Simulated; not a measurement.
# BeBH (singlet): one geometry, many settings at distance B1–H3 = 0.985 Å

What do other methods and options give for BeBH (singlet) at this geometry, and how long do they take?

Method: the settings change from run to run; program: unnamed code, Gaussian basis.

19 further runs of the same task are left out: 14 that didn't finish, 5 set aside as unsound or not needed. Runs told in other sessions of the task aren't counted.

**1. What is computed**

The geometry derives from a PBE0/def2-TZVP stationary point (not a proven minimum). One bond is set to the value named and the two fragments are kept rigid.

3 atoms, charge 0, spin multiplicity 1.

Atoms are counted from 1 here; the program's logs count them from 0.

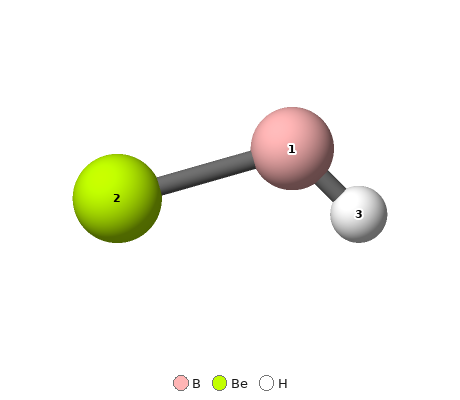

The geometry (boron pink, beryllium green, hydrogen white); atoms are numbered from 1 in the order of the file.

**2. BCCD(T) on RHF/cc-pVDZ**

in.yaml

```yaml
crystal:
  periodic: [false, false, false]
  atoms:
    - {symbol: B, position_ang: [0.000000, -0.159471, 0.790873]}
    - {symbol: Be, position_ang: [0.000000, 0.122118, -1.104740]}
    - {symbol: H, position_ang: [0.000000, 0.618571, 1.394922]}
basis:
  gaussian: {orbitals: cc-pVDZ, fitting: {mean_field: def2-universal-jkfit}}
magnetization: {spin_polarized: false}
correlation: {method: bccd_t, electrons: all, diis_vectors: 4}
scf: {lower_state_search: off}
```

Started as:

```console
dft run in.yaml --threads 1 --pin off --events-out ev --progress --plain --max-ram 2393MiB
```

Standard output (excerpt; [...] marks lines left out):

```text
Functional definition: HF
  name "HF"
  cite "Fock, Z. Phys. 61, 126 (1930) doi:10.1007/BF01340294"
  parent pbe
[...]
144 factors; integrals over basis functions are off by at most 3.1e-1 eV
[...]
mean field -1079.42134838 eV, -39.6680028947 hartree, gradient 1.5e-6 eV, S^2 0.000000; 0 other end points of the search recorded, 0 dependent functions left out
reference -1079.42134838 eV, -39.6680028947 hartree; 5, 5 occupied and 28, 28 virtual orbitals, 144 factors
second order -3.04931031 eV of doubles, -0.00000000 eV of singles
cycle   1  -3.68341549 eV  change   -6.3e-1 eV  update   1.1e-1
[...]
cycle  17  -4.15615659 eV  change    1.1e-6 eV  update   1.0e-5
perturbative correction -0.25010863 eV, -0.0091913227 hartree
Total energy: -1083.82761359 eV, -39.8299301548 hartree
Checks for a lower state left out: stability, starts, cluster_reference, orbital_swaps, neighbouring_geometries, increment
```

Wall time 0.27 s (1 thread of AMD EPYC 7B13, shared host).

From the report: correlation -4.4063 eV; largest double amplitude 0.36.

**3. CISD/cc-pVDZ**

in.yaml

```yaml
crystal:
  periodic: [false, false, false]
  atoms:
    - {symbol: B, position_ang: [0.000000, -0.159471, 0.790873]}
    - {symbol: Be, position_ang: [0.000000, 0.122118, -1.104740]}
    - {symbol: H, position_ang: [0.000000, 0.618571, 1.394922]}
basis:
  gaussian: {orbitals: cc-pVDZ}
correlation: {active_space: {ras: {orbitals: [3, 0, 28], electrons: 6, max_holes: 2, max_particles: 2}, fixed_orbitals: true}}
scf: {lower_state_search: off}
output: {forces: true}
```

Same command.

Standard output (excerpt; [...] marks lines left out):

```text
Functional definition: HF
  name "HF"
  cite "Fock, Z. Phys. 61, 126 (1930) doi:10.1007/BF01340294"
  parent pbe
[...]
305 factors; integrals over basis functions are off by at most 1.0e-3 eV
[...]
mean field -1079.42122203 eV, -39.6679982515 hartree, gradient 2.3e-6 eV, S^2 0.000000; 0 other end points of the search recorded, 0 dependent functions left out
reference -1079.42122203 eV, -39.6679982515 hartree; 5, 5 occupied and 28, 28 virtual orbitals, 305 factors
state -1083.20533591 eV, -39.8070618718 hartree
[...]
Total energy: -1083.20533591 eV, -39.8070618718 hartree
Atom 0 at     0.000000    -0.159471     0.790873 Å, force    -0.000000    -7.710306    -6.102021 eV/Å
Atom 1 at     0.000000     0.122118    -1.104740 Å, force     0.000000    -0.076614    -0.204009 eV/Å
Atom 2 at     0.000000     0.618571     1.394922 Å, force     0.000000     7.786919     6.306031 eV/Å
Dipole moment:    -0.000000    -0.046266    -0.014939 e Å
Checks for a lower state left out: starts, cluster_reference, orbital_swaps, neighbouring_geometries, increment
```

It took 0.54 s on 1 thread of AMD EPYC 7B13, shared host.

From the report: 5,335 determinants.

**4. HF/aug-cc-pVDZ**

in.yaml

```yaml
crystal:
  periodic: [false, false, false]
  atoms:
    - {symbol: B, position_ang: [0.000000, -0.159471, 0.790873]}
    - {symbol: Be, position_ang: [0.000000, 0.122118, -1.104740]}
    - {symbol: H, position_ang: [0.000000, 0.618571, 1.394922]}
basis:
  gaussian: {orbitals: aug-cc-pVDZ}
magnetization: {spin_polarized: false}
hamiltonian: {xc: hf}
output: {orbitals: {seedname: orbitals}}
```

Same command.

Standard output:

```text
Functional definition: HF
  name "HF"
  cite "Fock, Z. Phys. 61, 126 (1930) doi:10.1007/BF01340294"
  parent pbe
  exchange = exact_x
  correlation = 0
542 factors; their error is unknown
mean field evaluation 1: about -1078.5654 eV, gradient 1.1e1 eV
mean field evaluation 2: about -1079.3332 eV, gradient 4.6e0 eV
mean field evaluation 4: about -1079.4928 eV, gradient 7.1e-1 eV
mean field evaluation 8: about -1079.4922 eV, gradient 1.9e-1 eV
mean field evaluation 16: about -1069.7237 eV, gradient 1.5e1 eV
mean field -1079.49249633 eV, -39.6706175339 hartree, gradient 1.3e-5 eV, S^2 0.000000; 0 other end points of the search recorded, 0 dependent functions left out
reference -1079.49249633 eV, -39.6706175339 hartree; 5, 5 occupied and 50, 50 virtual orbitals, 542 factors
Total energy: -1079.49249633 eV, -39.6706175339 hartree
```

Run time: 0.15 s. Hardware: 1 thread of AMD EPYC 7B13, shared host.

**5. CCSD(T)/cc-pVTZ**

in.yaml, as its differences from that of step 4:

```diff
@@ -7,5 +7,5 @@
 basis:
-  gaussian: {orbitals: aug-cc-pVDZ}
+  gaussian: {orbitals: cc-pVTZ}
 magnetization: {spin_polarized: false}
-hamiltonian: {xc: hf}
-output: {orbitals: {seedname: orbitals}}
+hamiltonian: {xc: {name: PBE}}
+correlation: {method: ccsd_t, electrons: valence}
```

The command is unchanged.

Standard output (excerpt; [...] marks lines left out):

```text
Functional definition: PBE
  name "PBE"
  cite "Perdew, Burke & Ernzerhof, Phys. Rev. Lett. 77, 3865 (1996) doi:10.1103/PhysRevLett.77.3865"
  parent pbe
[...]
430 factors; integrals over basis functions are off by at most 1.3e-3 eV
[...]
mean field -1085.47101041 eV, -39.8903238738 hartree, gradient 5.0e-6 eV, S^2 0.000000; 5 other end points of the search recorded, 0 dependent functions left out; unrestricted orbitals would lower it
unrestricted determinant -1081.21057981 eV, -39.7337559370 hartree, S^2 0.9677
1 core orbitals not correlated: weight in the atoms' cores, before any rotation towards them, 1.000 or more for the frozen orbitals, at most 0.000 for the correlated occupied ones
reference -1079.32441697 eV, -39.6644407312 hartree; 4, 4 occupied and 69, 69 virtual orbitals, 430 factors
second order -4.18336164 eV of doubles, -0.25436601 eV of singles
cycle   1  -4.69601703 eV  change   -2.6e-1 eV  update   1.0e-1
[...]
cycle  14  -5.12889563 eV  change    6.6e-6 eV  update   5.9e-6
perturbative correction -0.32271399 eV, -0.0118595205 hartree
Total energy: -1084.77602659 eV, -39.8647836896 hartree
```

Wall time 2.6 s (1 thread of AMD EPYC 7B13, shared host).

From the report: correlation -5.4516 eV; T1 0.018; largest double amplitude 0.32. The orbitals are Kohn-Sham ones, so correlation energy and T1 don't compare with those on Hartree-Fock orbitals.

**6. NEVPT4(SD)(2,5)/6-31G**

in.yaml

```yaml
crystal:
  periodic: [false, false, false]
  atoms:
    - {symbol: B, position_ang: [0.000000, -0.159471, 0.790873]}
    - {symbol: Be, position_ang: [0.000000, 0.122118, -1.104740]}
    - {symbol: H, position_ang: [0.000000, 0.618571, 1.394922]}
basis:
  gaussian: {orbitals: 6-31G}
correlation: {method: fic_nevpt4_sd, electrons: outside_noble_gas, active_space: {window: {electrons: 2, orbitals: 5}, states: [{multiplicity: 1, weights: [1, 0.5]}, {multiplicity: 3, weights: [1]}], root: 1}}
```

Launched as before.

Standard output (excerpt; [...] marks lines left out):

```text
Functional definition: HF
  name "HF"
  cite "Fock, Z. Phys. 61, 126 (1930) doi:10.1007/BF01340294"
  parent pbe
[...]
450 factors; integrals over basis functions are off by at most 2.1e-7 eV
[...]
mean field -1078.90447386 eV, -39.6490081066 hartree, gradient 3.3e-6 eV, S^2 0.000000; 0 other end points of the search recorded, 0 dependent functions left out; unrestricted orbitals would lower it
reference -1078.90447386 eV, -39.6490081066 hartree; 5, 5 occupied and 15, 15 virtual orbitals, 450 factors
state -1080.64068066 eV, -39.7128125299 hartree
state -1079.43377655 eV, -39.6684596219 hartree
state -1080.64068066 eV, -39.7128125299 hartree; corrected -1082.26295961 eV, -39.7724301816 hartree
state -1079.43377655 eV, -39.6684596219 hartree; corrected -1081.19814599 eV, -39.7332990026 hartree
state -1080.41962355 eV, -39.7046888308 hartree
state -1080.41962355 eV, -39.7046888308 hartree; corrected -1082.07086211 eV, -39.7653707286 hartree
Total energy: -1081.19814599 eV, -39.7332990026 hartree
```

It took 0.75 s on 1 thread of AMD EPYC 7B13, shared host.

From the report: 13 determinants; active occupations (of the averaged states) 1.15, 0.65, 0.20, 0.01, 0.01.

**7. CISDT/cc-pVDZ**

in.yaml

```yaml
crystal:
  periodic: [false, false, false]
  atoms:
    - {symbol: B, position_ang: [0.000000, -0.159471, 0.790873]}
    - {symbol: Be, position_ang: [0.000000, 0.122118, -1.104740]}
    - {symbol: H, position_ang: [0.000000, 0.618571, 1.394922]}
basis:
  gaussian: {orbitals: cc-pVDZ}
correlation: {active_space: {ras: {orbitals: [3, 0, 28], electrons: 6, max_holes: 3, max_particles: 3}, fixed_orbitals: true}}
```

The command is unchanged.

Standard output:

```text
Functional definition: HF
  name "HF"
  cite "Fock, Z. Phys. 61, 126 (1930) doi:10.1007/BF01340294"
  parent pbe
  exchange = exact_x
  correlation = 0
305 factors; integrals over basis functions are off by at most 1.0e-3 eV
mean field evaluation 1: about -1078.6962 eV, gradient 9.4e0 eV
mean field evaluation 2: about -1078.7072 eV, gradient 9.5e0 eV
mean field evaluation 4: about -1079.3852 eV, gradient 1.4e0 eV
mean field evaluation 8: about -1079.4212 eV, gradient 2.5e-3 eV
mean field -1079.42122203 eV, -39.6679982515 hartree, gradient 2.3e-6 eV, S^2 0.000000; 0 other end points of the search recorded, 0 dependent functions left out
reference -1079.42122203 eV, -39.6679982515 hartree; 5, 5 occupied and 28, 28 virtual orbitals, 305 factors
state -1083.41935505 eV, -39.8149269302 hartree
Total energy: -1083.41935505 eV, -39.8149269302 hartree
```

Run time: 0.72 s. Hardware: 1 thread of AMD EPYC 7B13, shared host.

From the report: 107,137 determinants.

**8. CISD/def2-SVP**

in.yaml

```yaml
crystal:
  periodic: [false, false, false]
  atoms:
    - {symbol: B, position_ang: [0.000000, -0.159471, 0.790873]}
    - {symbol: Be, position_ang: [0.000000, 0.122118, -1.104740]}
    - {symbol: H, position_ang: [0.000000, 0.618571, 1.394922]}
basis:
  gaussian: {orbitals: def2-SVP}
correlation: {active_space: {ras: {orbitals: [3, 0, 23], electrons: 6, max_holes: 2, max_particles: 2}, fixed_orbitals: true}}
```

Launched as before.

Standard output:

```text
Functional definition: HF
  name "HF"
  cite "Fock, Z. Phys. 61, 126 (1930) doi:10.1007/BF01340294"
  parent pbe
  exchange = exact_x
  correlation = 0
325 factors; integrals over basis functions are off by at most 3.0e-4 eV
mean field evaluation 1: about -1077.4578 eV, gradient 9.5e0 eV
mean field evaluation 2: about -1077.4728 eV, gradient 9.6e0 eV
mean field evaluation 4: about -1078.1951 eV, gradient 1.5e0 eV
mean field evaluation 8: about -1078.2320 eV, gradient 2.5e-1 eV
mean field evaluation 16: about -1078.2334 eV, gradient 2.5e-6 eV
mean field -1078.23335416 eV, -39.6243449127 hartree, gradient 2.5e-6 eV, S^2 0.000000; 0 other end points of the search recorded, 0 dependent functions left out
reference -1078.23335416 eV, -39.6243449127 hartree; 5, 5 occupied and 23, 23 virtual orbitals, 325 factors
state -1081.90211786 eV, -39.7591694917 hartree
Total energy: -1081.90211786 eV, -39.7591694917 hartree
```

It took 0.36 s on 1 thread of AMD EPYC 7B13, shared host.

From the report: 3,688 determinants.

**9. CCSD(T) on RHF/6-31G**

in.yaml

```yaml
crystal:
  periodic: [false, false, false]
  atoms:
    - {symbol: B, position_ang: [0.000000, -0.159471, 0.790873]}
    - {symbol: Be, position_ang: [0.000000, 0.122118, -1.104740]}
    - {symbol: H, position_ang: [0.000000, 0.618571, 1.394922]}
basis:
  gaussian: {orbitals: 6-31G}
magnetization: {spin_polarized: false}
correlation: {method: ccsd_t, electrons: valence}
scf: {omitted_lower_state_checks: [cluster_reference]}
```

Same command.

Standard output (excerpt; [...] marks lines left out):

```text
Functional definition: HF
  name "HF"
  cite "Fock, Z. Phys. 61, 126 (1930) doi:10.1007/BF01340294"
  parent pbe
[...]
283 factors; integrals over basis functions are off by at most 2.2e-4 eV
[...]
mean field -1078.90447269 eV, -39.6490080638 hartree, gradient 3.3e-6 eV, S^2 0.000000; 0 other end points of the search recorded, 0 dependent functions left out; unrestricted orbitals would lower it
1 core orbitals not correlated: weight in the atoms' cores, before any rotation towards them, 1.000 or more for the frozen orbitals, at most 0.000 for the correlated occupied ones
reference -1078.90447269 eV, -39.6490080638 hartree; 4, 4 occupied and 15, 15 virtual orbitals, 283 factors
second order -2.17219977 eV of doubles, -0.00000000 eV of singles
cycle   1  -2.72330189 eV  change   -5.5e-1 eV  update   1.2e-1
[...]
cycle  13  -3.30131234 eV  change    5.0e-6 eV  update   7.6e-6
perturbative correction -0.16039367 eV, -0.0058943588 hartree
Total energy: -1082.36617871 eV, -39.7762234135 hartree
Checks for a lower state left out: cluster_reference
```

Wall time 0.24 s (1 thread of AMD EPYC 7B13, shared host).

From the report: correlation -3.4617 eV; T1 0.044; largest double amplitude 0.41.

**10. CCSDT(Q)/cc-pVDZ**

in.yaml

```yaml
crystal:
  periodic: [false, false, false]
  atoms:
    - {symbol: B, position_ang: [0.000000, -0.159471, 0.790873]}
    - {symbol: Be, position_ang: [0.000000, 0.122118, -1.104740]}
    - {symbol: H, position_ang: [0.000000, 0.618571, 1.394922]}
basis:
  gaussian: {orbitals: cc-pVDZ}
magnetization: {spin_polarized: false}
hamiltonian: {xc: {name: B3LYP}}
correlation: {method: ccsdt_q, electrons: valence}
scf: {lower_state_search: off}
output: {forces: true}
```

The command is unchanged.

Standard output (excerpt; [...] marks lines left out):

```text
Functional definition: B3LYP
  name "B3LYP"
  cite "Stephens, Devlin, Chabalowski & Frisch, J. Phys. Chem. 98, 11623 (1994) doi:10.1021/j100096a001"
  cite "Becke, Phys. Rev. A 38, 3098 (1988) doi:10.1103/PhysRevA.38.3098"
  cite "Lee, Yang & Parr, Phys. Rev. B 37, 785 (1988) doi:10.1103/PhysRevB.37.785"
  cite "Vosko, Wilk & Nusair, Can. J. Phys. 58, 1200 (1980) doi:10.1139/p80-159"
[...]
594 factors; integrals over basis functions are off by at most 1.7e-7 eV
[...]
mean field -1087.62299559 eV, -39.9694078707 hartree, gradient 4.6e-6 eV, S^2 0.000000; 0 other end points of the search recorded, 0 dependent functions left out; unrestricted orbitals would lower it
1 core orbitals not correlated: weight in the atoms' cores, before any rotation towards them, 1.000 or more for the frozen orbitals, at most 0.000 for the correlated occupied ones
reference -1079.21183275 eV, -39.6603033376 hartree; 4, 4 occupied and 28, 28 virtual orbitals, 594 factors
second order -3.28776068 eV of doubles, -0.13752284 eV of singles
cycle   1  -3.87427200 eV  change   -4.5e-1 eV  update   1.1e-1
[...]
cycle  20  -4.59343566 eV  change    3.2e-7 eV  update   9.9e-7
perturbative correction -0.01842474 eV, -0.0006770968 hartree
[...]
Total energy: -1083.82369315 eV, -39.8297860813 hartree
Atom 0 at     0.000000    -0.159471     0.790873 Å, force    -0.000000    -7.623930    -6.262757 eV/Å
Atom 1 at     0.000000     0.122118    -1.104740 Å, force     0.000000    -0.135652    -0.144276 eV/Å
Atom 2 at     0.000000     0.618571     1.394922 Å, force     0.000000     7.759582     6.407032 eV/Å
Dipole moment:     0.000000    -0.008986     0.009330 e Å
Checks for a lower state left out: starts, cluster_reference, orbital_swaps, neighbouring_geometries, increment
```

It took 19 s on 1 thread of AMD EPYC 7B13, shared host; peak memory 0.4 GiB.

From the report: correlation -4.6119 eV; T1 0.022; largest double amplitude 0.42. The orbitals are Kohn-Sham ones, so correlation energy and T1 don't compare with those on Hartree-Fock orbitals.

**11. All runs side by side**

Where basis and cores are those of an earlier FCI/cc-pVDZ run (-1083.8174 eV), and the records show the same count of frozen orbitals and kind of state, the miss against it is given; a blank cell means that this couldn't be shown.

```csv
level,correlated,functions,energy (eV),from FCI (meV),time
BCCD(T) on RHF/cc-pVDZ,all,33,-1083.8276,,0.27 s
CISD/cc-pVDZ,outside noble gas,33,-1083.2053,612.1,0.54 s
HF/aug-cc-pVDZ,,55,-1079.4925,,0.15 s
CCSD(T)/cc-pVTZ (on PBE orbitals),valence,74,-1084.7760,,2.6 s
"NEVPT4(SD)(2,5)/6-31G (excited root 1 of an average)",outside noble gas,20,-1081.1981,,0.75 s
CISDT/cc-pVDZ,outside noble gas,33,-1083.4194,398.1,0.72 s
CISD/def2-SVP,outside noble gas,28,-1081.9021,,0.36 s
CCSD(T) on RHF/6-31G,valence,20,-1082.3662,,0.24 s
CCSDT(Q)/cc-pVDZ (on B3LYP orbitals),valence,33,-1083.8237,,19 s
```

**12. What came out**

```
quantity                                       value
    runs                                           9
quickest                      HF/aug-cc-pVDZ, 0.15 s
 slowest  CCSDT(Q)/cc-pVDZ (on B3LYP orbitals), 19 s
```

What this shows: Total energies in different bases, with other cores or another treatment of relativity can't be set against each other. CCSDT(Q)/cc-pVDZ (on B3LYP orbitals) took 123 times as long as HF/aug-cc-pVDZ; the jobs differ in more than the method. Among the correlated runs with a miss given, it spans +398 to +612 meV.
